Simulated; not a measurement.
# C₁₂H₈N₂: a spread of methods and bases

Aim: run C₁₂H₈N₂ under a spread of inputs, and see what each costs and gives.

Method: the settings change from run to run; program: unnamed code, Gaussian basis.

## Step 1: The molecule

The geometry comes from an earlier relaxation with PBE0-D4 in a triple-zeta def2 set; it is a stationary point, not always the lowest conformer.

SMILES `c1ccc2nc3ccccc3nc2c1`, 22 atoms, charge 0, spin multiplicity 1.

Atoms are counted from 1 here; the program's logs count them from 0.

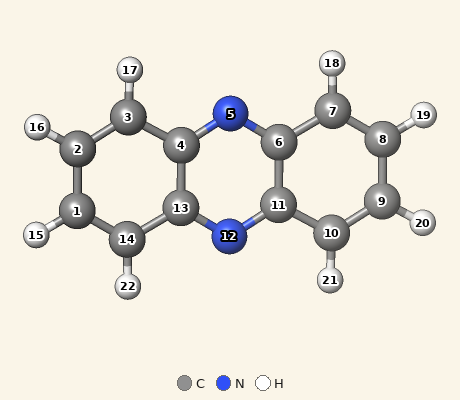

The geometry (carbon grey, nitrogen blue, hydrogen white); atoms are numbered from 1 in the order of the file.

## Step 2: BHLYP/6-31G

This run has D3(BJ) dispersion, relativity set to scalar, high accuracy, the search for lower states set to off.

in.yaml

```yaml
crystal:
  periodic: [false, false, false]
  atoms:
    - {symbol: C, position_ang: [-0.502925, -3.487767, -0.805565]}
    - {symbol: C, position_ang: [-1.714218, -3.179727, -0.131072]}
    - {symbol: C, position_ang: [-1.943012, -1.930187, 0.354010]}
    - {symbol: C, position_ang: [-0.967054, -0.911607, 0.190936]}
    - {symbol: N, position_ang: [-1.204622, 0.306347, 0.670754]}
    - {symbol: C, position_ang: [-0.257268, 1.222969, 0.490751]}
    - {symbol: C, position_ang: [-0.456419, 2.540390, 0.982008]}
    - {symbol: C, position_ang: [0.502883, 3.487794, 0.805474]}
    - {symbol: C, position_ang: [1.714277, 3.179690, 0.131193]}
    - {symbol: C, position_ang: [1.943030, 1.930176, -0.353973]}
    - {symbol: C, position_ang: [0.967075, 0.911594, -0.190893]}
    - {symbol: N, position_ang: [1.204610, -0.306340, -0.670781]}
    - {symbol: C, position_ang: [0.257249, -1.222958, -0.490791]}
    - {symbol: C, position_ang: [0.456400, -2.540377, -0.982051]}
    - {symbol: H, position_ang: [-0.348132, -4.492528, -1.181631]}
    - {symbol: H, position_ang: [-2.461004, -3.955210, -0.005105]}
    - {symbol: H, position_ang: [-2.858418, -1.670385, 0.871863]}
    - {symbol: H, position_ang: [-1.388411, 2.750399, 1.492817]}
    - {symbol: H, position_ang: [0.348029, 4.492591, 1.181419]}
    - {symbol: H, position_ang: [2.461114, 3.955141, 0.005329]}
    - {symbol: H, position_ang: [2.858454, 1.670363, -0.871790]}
    - {symbol: H, position_ang: [1.388365, -2.750368, -1.492916]}
basis:
  gaussian: {orbitals: 6-31G}
hamiltonian: {xc: {name: BHLYP}, dispersion: d3bj, pseudopotentials: {relativity: scalar}}
accuracy: high
scf: {lower_state_search: off}
output: {forces: true}
```

On the command line:

```console
$ dft run in.yaml --threads 4 --pin off --events-out ev --progress --plain --max-ram 46080MiB --backend cpu
```

The program printed, cut to the lines that bear on the results:

```text
Functional definition: BHLYP
  name "BHLYP"
  cite "Becke, J. Chem. Phys. 98, 1372 (1993) doi:10.1063/1.464304"
  cite "Becke, Phys. Rev. A 38, 3098 (1988) doi:10.1103/PhysRevA.38.3098"
  cite "Lee, Yang & Parr, Phys. Rev. B 37, 785 (1988) doi:10.1103/PhysRevB.37.785"
[...]
3855 factors; integrals over basis functions are off by at most 1.5e-8 eV
[...]
mean field -15546.01402931 eV, -571.3054781104 hartree, gradient 2.5e-8 eV, S^2 0.000000; 0 other end points of the search recorded, 0 dependent functions left out
[...]
reference -15546.01406417 eV, -571.3054793915 hartree; 47, 47 occupied and 95, 95 virtual orbitals, 3855 factors
Total energy: -15547.06054421 eV, -571.3439368236 hartree
Relativity: scalar
Atom 0 at    -0.502925    -3.487767    -0.805565 Å, force     0.180041    -0.322389    -0.183319 eV/Å
Atom 1 at    -1.714218    -3.179727    -0.131072 Å, force    -0.349733    -0.187606     0.111539 eV/Å
Atom 2 at    -1.943012    -1.930187     0.354010 Å, force    -0.261323    -0.000051     0.125936 eV/Å
Atom 3 at    -0.967054    -0.911607     0.190936 Å, force    -0.024477    -0.647003    -0.182593 eV/Å
Atom 4 at    -1.204622     0.306347     0.670754 Å, force    -0.132685     0.033806     0.073557 eV/Å
Atom 5 at    -0.257268     1.222969     0.490751 Å, force     0.376722     0.557209    -0.012070 eV/Å
Atom 6 at    -0.456419     2.540390     0.982008 Å, force    -0.221198     0.122798     0.142034 eV/Å
Atom 7 at     0.502883     3.487794     0.805474 Å, force    -0.179613     0.322111     0.184288 eV/Å
Atom 8 at     1.714277     3.179690     0.131193 Å, force     0.349219     0.187991    -0.112668 eV/Å
Atom 9 at     1.943030     1.930176    -0.353973 Å, force     0.261848    -0.000314    -0.124921 eV/Å
Atom 10 at     0.967075     0.911594    -0.190893 Å, force     0.023868     0.647332     0.181290 eV/Å
Atom 11 at     1.204610    -0.306340    -0.670781 Å, force     0.132757    -0.033825    -0.073334 eV/Å
Atom 12 at     0.257249    -1.222958    -0.490791 Å, force    -0.376205    -0.557459     0.013086 eV/Å
Atom 13 at     0.456400    -2.540377    -0.982051 Å, force     0.220748    -0.122576    -0.142906 eV/Å
Atom 14 at    -0.348132    -4.492528    -1.181631 Å, force    -0.054377     0.280969     0.110509 eV/Å
Atom 15 at    -2.461004    -3.955210    -0.005105 Å, force     0.218208     0.211641    -0.041267 eV/Å
Atom 16 at    -2.858418    -1.670385     0.871863 Å, force     0.289623    -0.050761    -0.154491 eV/Å
Atom 17 at    -1.388411     2.750399     1.492817 Å, force     0.275600    -0.092944    -0.160466 eV/Å
Atom 18 at     0.348029     4.492591     1.181419 Å, force     0.054510    -0.281041    -0.110274 eV/Å
Atom 19 at     2.461114     3.955141     0.005329 Å, force    -0.218296    -0.211595     0.041112 eV/Å
Atom 20 at     2.858454     1.670363    -0.871790 Å, force    -0.289614     0.050747     0.154562 eV/Å
Atom 21 at     1.388365    -2.750368    -1.492916 Å, force    -0.275624     0.092960     0.160395 eV/Å
Dipole moment:     0.000002    -0.000001     0.000004 e Å
Checks for a lower state left out: stability, starts, cluster_reference, orbital_swaps, neighbouring_geometries, increment
```

Run time: 13 s. Hardware: 4 threads of AMD EPYC 7R13, shared host.

Largest force 0.673 eV/Å, dipole 0.00 D.

## Step 3: B3LYP5/def2-SVPD

Options: charge +1, multiplicity 2, a point charge of 1.00 e beside it.

Changes to in.yaml since step 2:

```diff
@@ -26,6 +26,6 @@
 basis:
-  gaussian: {orbitals: 6-31G}
-hamiltonian: {xc: {name: BHLYP}, dispersion: d3bj, pseudopotentials: {relativity: scalar}}
-accuracy: high
-scf: {lower_state_search: off}
+  gaussian: {orbitals: def2-SVPD, point_charges: [{charge: 1.00, position_ang: [6.658, 0.364, 0.007]}]}
+total_charge: 1
+magnetization: {spin_polarized: true, initial_magnetization: 1}
+hamiltonian: {xc: {name: B3LYP5}}
 output: {forces: true}
```

On the command line:

```console
$ dft run in.yaml --threads 4 --pin off --events-out ev --progress --plain --max-ram 46080MiB --backend cuda --devices 0, --max-vram 37GiB
```

The program printed, cut to the lines that bear on the results:

```text
Functional definition: B3LYP5
  name "B3LYP5"
  cite "Stephens, Devlin, Chabalowski & Frisch, J. Phys. Chem. 98, 11623 (1994) doi:10.1021/j100096a001"
  cite "Becke, Phys. Rev. A 38, 3098 (1988) doi:10.1103/PhysRevA.38.3098"
  cite "Lee, Yang & Parr, Phys. Rev. B 37, 785 (1988) doi:10.1103/PhysRevB.37.785"
  cite "Vosko, Wilk & Nusair, Can. J. Phys. 58, 1200 (1980) doi:10.1139/p80-159"
[...]
2890 factors; their error is unknown
[...]
a density is far from that of the atoms, so the factors are made again for it
3502 factors; integrals over basis functions are off by at most 8.0e-4 eV
mean field -15524.28267221 eV, -570.5068654671 hartree, gradient 1.1e-5 eV, S^2 0.764152; 0 other end points of the search recorded, 0 dependent functions left out
[...]
reference -15524.28305328 eV, -570.5068794711 hartree; 47, 46 occupied and 297, 298 virtual orbitals, 3502 factors
[...]
Atom 12 at     0.257249    -1.222958    -0.490791 Å, force     0.028589    -0.182279    -0.094070 eV/Å
Atom 13 at     0.456400    -2.540377    -0.982051 Å, force     0.941016     0.978415    -0.150724 eV/Å
Atom 14 at    -0.348132    -4.492528    -1.181631 Å, force     0.004231    -0.252645    -0.084594 eV/Å
Atom 15 at    -2.461004    -3.955210    -0.005105 Å, force    -0.170508    -0.204251     0.016335 eV/Å
Atom 16 at    -2.858418    -1.670385     0.871863 Å, force    -0.259563     0.049954     0.137533 eV/Å
Atom 17 at    -1.388411     2.750399     1.492817 Å, force    -0.241642     0.079985     0.136187 eV/Å
Atom 18 at     0.348029     4.492591     1.181419 Å, force    -0.025026     0.250334     0.078512 eV/Å
Atom 19 at     2.461114     3.955141     0.005329 Å, force     0.129873     0.238101    -0.024866 eV/Å
Atom 20 at     2.858454     1.670363    -0.871790 Å, force     0.184834    -0.035764    -0.201628 eV/Å
Atom 21 at     1.388365    -2.750368    -1.492916 Å, force     0.212723    -0.091039    -0.154887 eV/Å
Dipole moment:    -0.490471    -0.243367     0.046974 e Å
```

It took 30 s on 1 × H100 (card shared with other runs) with 4 threads of AMD EPYC 7R13, shared host.

Largest force 1.848 eV/Å, ⟨S²⟩ 0.764.

## Step 4: HSE06/6-31++G**

Options: multiplicity 3.

Changes to in.yaml since step 3:

```diff
@@ -26,6 +26,5 @@
 basis:
-  gaussian: {orbitals: def2-SVPD, point_charges: [{charge: 1.00, position_ang: [6.658, 0.364, 0.007]}]}
-total_charge: 1
-magnetization: {spin_polarized: true, initial_magnetization: 1}
-hamiltonian: {xc: {name: B3LYP5}}
+  gaussian: {orbitals: "6-31++G**"}
+magnetization: {spin_polarized: true, initial_magnetization: 2}
+hamiltonian: {xc: {name: HSE06}}
 output: {forces: true}
```

Launched as before.

The program printed:

```text
Functional definition: HSE06
  name "HSE06"
  cite "Heyd, Scuseria & Ernzerhof, J. Chem. Phys. 118, 8207 (2003) doi:10.1063/1.1564060"
  cite "Krukau, Vydrov, Izmaylov & Scuseria, J. Chem. Phys. 125, 224106 (2006) doi:10.1063/1.2404663"
  cite "Heyd & Scuseria, J. Chem. Phys. 120, 7274 (2004) doi:10.1063/1.1668634"
  cite "Ernzerhof & Perdew, J. Chem. Phys. 109, 3313 (1998) doi:10.1063/1.476928"
  cite "Perdew, Burke & Ernzerhof, Phys. Rev. Lett. 77, 3865 (1996) doi:10.1103/PhysRevLett.77.3865"
  parent pbe
  parameter a = 0.25
  parameter omega = 0.11/bohr
  # The whole range is PBE's own exchange, as in plane waves. The composition of these papers is wPBEh.
  exchange = pbe_x - a*pbe_x_sr(omega) + a*exact_x_sr(omega)
  correlation = pbe_c
2806 factors; integrals over basis functions are off by at most 1.2e-3 eV
254 factors; integrals over basis functions are off by at most 4.4e-7 eV
mean field evaluation 1: about -15515.5310 eV, gradient 5.8e1 eV
mean field evaluation 2: about -15503.7932 eV, gradient 6.9e1 eV
mean field evaluation 4: about -15532.4499 eV, gradient 1.2e1 eV
mean field evaluation 8: about -15533.8443 eV, gradient 2.7e-1 eV
mean field evaluation 16: about -15533.8452 eV, gradient 1.3e-3 eV
mean field evaluation 32: about -15533.7090 eV, gradient 8.7e-1 eV
mean field -15533.84515875 eV, -570.8582803656 hartree, gradient 1.2e-5 eV, S^2 2.024460; 6 other end points of the search recorded, 1 dependent functions left out
the calculation of the forces begins
reference -15533.84527613 eV, -570.8582846793 hartree; 48, 46 occupied and 265, 267 virtual orbitals, 2806 factors
Total energy: -15533.84527613 eV, -570.8582846793 hartree
Atom 0 at    -0.502925    -3.487767    -0.805565 Å, force    -2.504401    -1.372509     0.791197 eV/Å
Atom 1 at    -1.714218    -3.179727    -0.131072 Å, force     1.272183    -2.332874    -1.311796 eV/Å
Atom 2 at    -1.943012    -1.930187     0.354010 Å, force     0.345605     2.267140     0.514917 eV/Å
Atom 3 at    -0.967054    -0.911607     0.190936 Å, force    -0.051860    -1.582980    -0.450362 eV/Å
Atom 4 at    -1.204622     0.306347     0.670754 Å, force    -1.392472     0.354150     0.775207 eV/Å
Atom 5 at    -0.257268     1.222969     0.490751 Å, force     0.927239     1.360249    -0.036232 eV/Å
Atom 6 at    -0.456419     2.540390     0.982008 Å, force    -1.098929    -2.075570    -0.095812 eV/Å
Atom 7 at     0.502883     3.487794     0.805474 Å, force     2.504703     1.372303    -0.790479 eV/Å
Atom 8 at     1.714277     3.179690     0.131193 Å, force    -1.272525     2.333146     1.311015 eV/Å
Atom 9 at     1.943030     1.930176    -0.353973 Å, force    -0.345298    -2.267369    -0.514344 eV/Å
Atom 10 at     0.967075     0.911594    -0.190893 Å, force     0.051569     1.583123     0.449723 eV/Å
Atom 11 at     1.204610    -0.306340    -0.670781 Å, force     1.392488    -0.354143    -0.775106 eV/Å
Atom 12 at     0.257249    -1.222958    -0.490791 Å, force    -0.926984    -1.360336     0.036692 eV/Å
Atom 13 at     0.456400    -2.540377    -0.982051 Å, force     1.098673     2.075681     0.095340 eV/Å
Atom 14 at    -0.348132    -4.492528    -1.181631 Å, force    -0.033624    -0.092107    -0.011479 eV/Å
Atom 15 at    -2.461004    -3.955210    -0.005105 Å, force    -0.028083    -0.093523    -0.014561 eV/Å
Atom 16 at    -2.858418    -1.670385     0.871863 Å, force    -0.085342     0.042627     0.053717 eV/Å
Atom 17 at    -1.388411     2.750399     1.492817 Å, force    -0.098142     0.004061     0.048285 eV/Å
Atom 18 at     0.348029     4.492591     1.181419 Å, force     0.033739     0.092045     0.011682 eV/Å
Atom 19 at     2.461114     3.955141     0.005329 Å, force     0.028001     0.093565     0.014416 eV/Å
Atom 20 at     2.858454     1.670363    -0.871790 Å, force     0.085329    -0.042627    -0.053692 eV/Å
Atom 21 at     1.388365    -2.750368    -1.492916 Å, force     0.098131    -0.004053    -0.048330 eV/Å
Dipole moment:     0.000000    -0.000002     0.000003 e Å
```

Run time: 24 s. Hardware: 1 × H100 (card shared with other runs) with 4 threads of AMD EPYC 7R13, shared host.

Largest force 2.963 eV/Å, dipole 0.00 D, ⟨S²⟩ 2.024.

## Step 5: r2SCAN/def2-mTZVPP

This run has rVV10 dispersion, the search for lower states set to light.

Changes to in.yaml since step 4:

```diff
@@ -26,5 +26,4 @@
 basis:
-  gaussian: {orbitals: "6-31++G**"}
-magnetization: {spin_polarized: true, initial_magnetization: 2}
-hamiltonian: {xc: {name: HSE06}}
-output: {forces: true}
+  gaussian: {orbitals: def2-mTZVPP}
+hamiltonian: {xc: {name: r2SCAN}, dispersion: rvv10}
+scf: {lower_state_search: light}
```

The command is unchanged.

The program printed, cut to the lines that bear on the results:

```text
Functional definition: r2SCAN+rVV10
  name "r2SCAN+rVV10"
  cite "Furness, Kaplan, Ning, Perdew & Sun, J. Phys. Chem. Lett. 11, 8208 (2020) doi:10.1021/acs.jpclett.0c02405"
  cite "Furness, Kaplan, Ning, Perdew & Sun, J. Phys. Chem. Lett. 11, 9248 (2020) doi:10.1021/acs.jpclett.0c03077"
  cite "Vydrov & Van Voorhis, J. Chem. Phys. 133, 244103 (2010) doi:10.1063/1.3521275"
  cite "Sabatini, Gorni & de Gironcoli, Phys. Rev. B 87, 041108(R) (2013) doi:10.1103/PhysRevB.87.041108"
  cite "Ning et al., Phys. Rev. B 106, 075422 (2022) doi:10.1103/PhysRevB.106.075422"
  parent "r2scan"
[...]
2980 factors; their error is unknown
[...]
mean field -15546.48273563 eV, -571.3227027500 hartree, gradient 3.7e-5 eV, S^2 0.000000; 0 other end points of the search recorded, 0 dependent functions left out
reference -15546.48274945 eV, -571.3227032577 hartree; 47, 47 occupied and 269, 269 virtual orbitals, 2980 factors
Total energy: -15546.48274945 eV, -571.3227032577 hartree
```

It took 6.5 s on 1 × H100 (card shared with other runs) with 4 threads of AMD EPYC 7R13, shared host.

## Step 6: B97/6-31G*

This run has atoms shaken by 0.15 Å, the search for lower states set to off.

in.yaml

```yaml
crystal:
  periodic: [false, false, false]
  atoms:
    - {symbol: C, position_ang: [-0.288196, -3.702309, -0.654309]}
    - {symbol: C, position_ang: [-1.239670, -3.190636, -0.026550]}
    - {symbol: C, position_ang: [-1.743793, -2.313357, 0.358018]}
    - {symbol: C, position_ang: [-1.041799, -0.672065, 0.206635]}
    - {symbol: N, position_ang: [-1.168684, 0.295428, 0.519654]}
    - {symbol: C, position_ang: [-0.380832, 1.424803, 0.452714]}
    - {symbol: C, position_ang: [-0.507630, 2.475639, 0.970345]}
    - {symbol: C, position_ang: [0.282077, 3.393739, 0.676828]}
    - {symbol: C, position_ang: [1.788811, 3.348104, 0.065475]}
    - {symbol: C, position_ang: [2.036702, 1.992803, -0.310213]}
    - {symbol: C, position_ang: [1.137024, 0.638578, -0.063809]}
    - {symbol: N, position_ang: [1.170058, -0.512549, -0.685917]}
    - {symbol: C, position_ang: [0.382021, -1.002475, -0.698852]}
    - {symbol: C, position_ang: [0.413678, -2.725094, -0.778172]}
    - {symbol: H, position_ang: [-0.267011, -4.445035, -1.356994]}
    - {symbol: H, position_ang: [-2.539589, -3.873847, -0.211897]}
    - {symbol: H, position_ang: [-2.808705, -2.004511, 0.817087]}
    - {symbol: H, position_ang: [-1.658710, 2.834347, 1.282310]}
    - {symbol: H, position_ang: [0.325770, 4.679700, 1.197420]}
    - {symbol: H, position_ang: [2.412178, 4.098290, -0.084466]}
    - {symbol: H, position_ang: [2.960276, 1.713521, -1.033277]}
    - {symbol: H, position_ang: [1.423888, -2.541820, -1.505590]}
basis:
  gaussian: {orbitals: "6-31G*"}
hamiltonian: {xc: {name: B97}}
scf: {lower_state_search: off}
output: {forces: true}
```

On the command line:

```console
$ dft run in.yaml --threads 4 --pin off --events-out ev --progress --plain --max-ram 46080MiB --backend cpu
```

The program printed, cut to the lines that bear on the results:

```text
Functional definition: B97
  name "B97"
  cite "Becke, J. Chem. Phys. 107, 8554 (1997) doi:10.1063/1.475007"
[...]
      + integral(e_c_pw_opposite_spin*poly(b97_u_opposite, cos0, cos1, cos2))
[...]
2255 factors; integrals over basis functions are off by at most 1.1e-3 eV
[...]
mean field -15513.93491511 eV, -570.1265924076 hartree, gradient 6.5e-6 eV, S^2 0.000000; 0 other end points of the search recorded, 0 dependent functions left out
[...]
reference -15513.93493979 eV, -570.1265933146 hartree; 47, 47 occupied and 179, 179 virtual orbitals, 2255 factors
Total energy: -15513.93493979 eV, -570.1265933146 hartree
Atom 0 at    -0.288196    -3.702309    -0.654309 Å, force     3.054440    -8.663451    -3.778100 eV/Å
Atom 1 at    -1.239670    -3.190636    -0.026550 Å, force    -2.773341   -22.377030    -5.109557 eV/Å
[...]
Atom 14 at    -0.267011    -4.445035    -1.356994 Å, force     0.036504    -3.051007    -0.898030 eV/Å
Atom 15 at    -2.539589    -3.873847    -0.211897 Å, force     2.657140    -0.453237     0.417285 eV/Å
Atom 16 at    -2.808705    -2.004511     0.817087 Å, force     2.346094    -1.156819    -1.217162 eV/Å
Atom 17 at    -1.658710     2.834347     1.282310 Å, force     2.767065    -1.188746    -0.168381 eV/Å
Atom 18 at     0.325770     4.679700     1.197420 Å, force    -1.151232    -4.043261    -1.426930 eV/Å
Atom 19 at     2.412178     4.098290    -0.084466 Å, force     2.561394     3.765428    -0.651258 eV/Å
Atom 20 at     2.960276     1.713521    -1.033277 Å, force    -1.653119     0.839734     1.893762 eV/Å
Atom 21 at     1.423888    -2.541820    -1.505590 Å, force    -1.982916    -2.056818     1.287857 eV/Å
Dipole moment:     0.124386     0.594699    -0.130445 e Å
Checks for a lower state left out: stability, starts, cluster_reference, orbital_swaps, neighbouring_geometries, increment
```

It took 10 s on 4 threads of AMD EPYC 7R13, shared host.

Largest force 78.503 eV/Å, dipole 2.98 D.

## Step 7: r2SCAN50/x2c-TZVPPall

Options: a point charge of 2.00 e beside it, D3(BJ) with three-body dispersion.

in.yaml

```yaml
crystal:
  periodic: [false, false, false]
  atoms:
    - {symbol: C, position_ang: [-0.502925, -3.487767, -0.805565]}
    - {symbol: C, position_ang: [-1.714218, -3.179727, -0.131072]}
    - {symbol: C, position_ang: [-1.943012, -1.930187, 0.354010]}
    - {symbol: C, position_ang: [-0.967054, -0.911607, 0.190936]}
    - {symbol: N, position_ang: [-1.204622, 0.306347, 0.670754]}
    - {symbol: C, position_ang: [-0.257268, 1.222969, 0.490751]}
    - {symbol: C, position_ang: [-0.456419, 2.540390, 0.982008]}
    - {symbol: C, position_ang: [0.502883, 3.487794, 0.805474]}
    - {symbol: C, position_ang: [1.714277, 3.179690, 0.131193]}
    - {symbol: C, position_ang: [1.943030, 1.930176, -0.353973]}
    - {symbol: C, position_ang: [0.967075, 0.911594, -0.190893]}
    - {symbol: N, position_ang: [1.204610, -0.306340, -0.670781]}
    - {symbol: C, position_ang: [0.257249, -1.222958, -0.490791]}
    - {symbol: C, position_ang: [0.456400, -2.540377, -0.982051]}
    - {symbol: H, position_ang: [-0.348132, -4.492528, -1.181631]}
    - {symbol: H, position_ang: [-2.461004, -3.955210, -0.005105]}
    - {symbol: H, position_ang: [-2.858418, -1.670385, 0.871863]}
    - {symbol: H, position_ang: [-1.388411, 2.750399, 1.492817]}
    - {symbol: H, position_ang: [0.348029, 4.492591, 1.181419]}
    - {symbol: H, position_ang: [2.461114, 3.955141, 0.005329]}
    - {symbol: H, position_ang: [2.858454, 1.670363, -0.871790]}
    - {symbol: H, position_ang: [1.388365, -2.750368, -1.492916]}
basis:
  gaussian: {orbitals: x2c-TZVPPall, point_charges: [{charge: 2.00, position_ang: [6.682, 0.636, 0.739]}]}
hamiltonian: {xc: {name: r2SCAN50}, dispersion: d3bjatm}
output: {forces: true}
```

On the command line:

```console
$ dft run in.yaml --threads 4 --pin off --events-out ev --progress --plain --max-ram 46080MiB --backend cuda --devices 0, --max-vram 37GiB
```

The program printed, cut to the lines that bear on the results:

```text
Functional definition: r2SCAN50
  name "r2SCAN50"
  cite "Bursch, Neugebauer, Ehlert & Grimme, J. Chem. Phys. 156, 134105 (2022) doi:10.1063/5.0086040"
  cite "Furness, Kaplan, Ning, Perdew & Sun, J. Phys. Chem. Lett. 11, 8208 (2020) doi:10.1021/acs.jpclett.0c02405"
  cite "Furness, Kaplan, Ning, Perdew & Sun, J. Phys. Chem. Lett. 11, 9248 (2020) doi:10.1021/acs.jpclett.0c03077"
  parent r2scan
[...]
3462 factors; their error is unknown
[...]
mean field -15554.16968596 eV, -571.6051929643 hartree, gradient 3.4e-5 eV, S^2 0.000000; 0 other end points of the search recorded, 0 dependent functions left out
[...]
reference -15554.16969568 eV, -571.6051933213 hartree; 47, 47 occupied and 499, 499 virtual orbitals, 3462 factors
Total energy: -15554.47100717 eV, -571.6162663145 hartree
Relativity: scalar
[...]
Atom 12 at     0.257249    -1.222958    -0.490791 Å, force     0.159175     0.152086    -0.078411 eV/Å
Atom 13 at     0.456400    -2.540377    -0.982051 Å, force    -0.185054    -0.185977     0.091952 eV/Å
Atom 14 at    -0.348132    -4.492528    -1.181631 Å, force    -0.064323     0.348557     0.118350 eV/Å
Atom 15 at    -2.461004    -3.955210    -0.005105 Å, force     0.259526     0.282752    -0.050226 eV/Å
Atom 16 at    -2.858418    -1.670385     0.871863 Å, force     0.308438    -0.100238    -0.189885 eV/Å
Atom 17 at    -1.388411     2.750399     1.492817 Å, force     0.315918    -0.045777    -0.180267 eV/Å
Atom 18 at     0.348029     4.492591     1.181419 Å, force     0.046079    -0.351311    -0.157141 eV/Å
Atom 19 at     2.461114     3.955141     0.005329 Å, force    -0.293470    -0.156430    -0.002766 eV/Å
Atom 20 at     2.858454     1.670363    -0.871790 Å, force    -0.255285     0.074098    -0.068526 eV/Å
Atom 21 at     1.388365    -2.750368    -1.492916 Å, force    -0.346328     0.038723     0.123339 eV/Å
Dipole moment:    -0.872595    -0.286797     0.047500 e Å
```

Wall time 11 s (1 × H100 (card shared with other runs) with 4 threads of AMD EPYC 7R13, shared host).

Largest force 0.885 eV/Å, dipole 4.42 D.

(Continued in part 2 of 2.)
